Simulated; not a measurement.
# MgI₂: the dielectric function

MgI₂ in the trigonal space group P3̄m1; a = 4.140 Å and c = 6.880 Å. The response was computed with PBE, for independent particles, on a mesh of 9 × 9 × 4 k-points, with Gaussian lines of 0.25 eV full width.

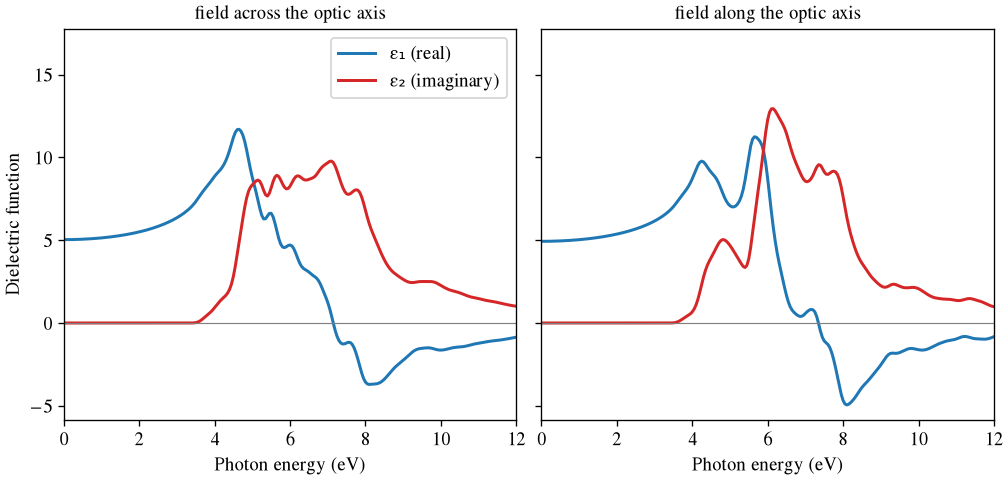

The curve of ε₁ starts from ε∞ = 5.03 with the field across the optic axis, which gives a refractive index of 2.24 for light well below the gap. ε₂ is largest at 7.1 eV, where it reaches 9.77, with further clear peaks at 5.1 and 5.7 eV. ε₁ turns negative at 7.1 eV. With the field along the optic axis, ε₁ starts from 4.93 (an index of 2.22). ε₂ is largest at 6.2 eV, where it reaches 12.9, with further clear peaks at 4.8 and 7.4 eV. ε₁ turns negative at 7.3 eV. The smallest vertical gap on the mesh is 3.64 eV.

Small bumps, above all near the onset, can be left over from the k-mesh. Excitons are missing, so measured absorption is stronger near its onset. Local fields are left out too. Since PBE tends to underestimate gaps, a measured spectrum probably starts at higher energy, and what the run absorbs below the true gap is an error of the functional. Spin–orbit coupling, sizeable for I, isn't included.

Cost of the run (SCF and optical response, PBE, MgI2, 3 atoms, k-mesh 6×6×4, cutoff 420 eV, dense mesh 9×9×4): 31 s of wall time on 4 threads of Arm Neoverse V2, shared host.
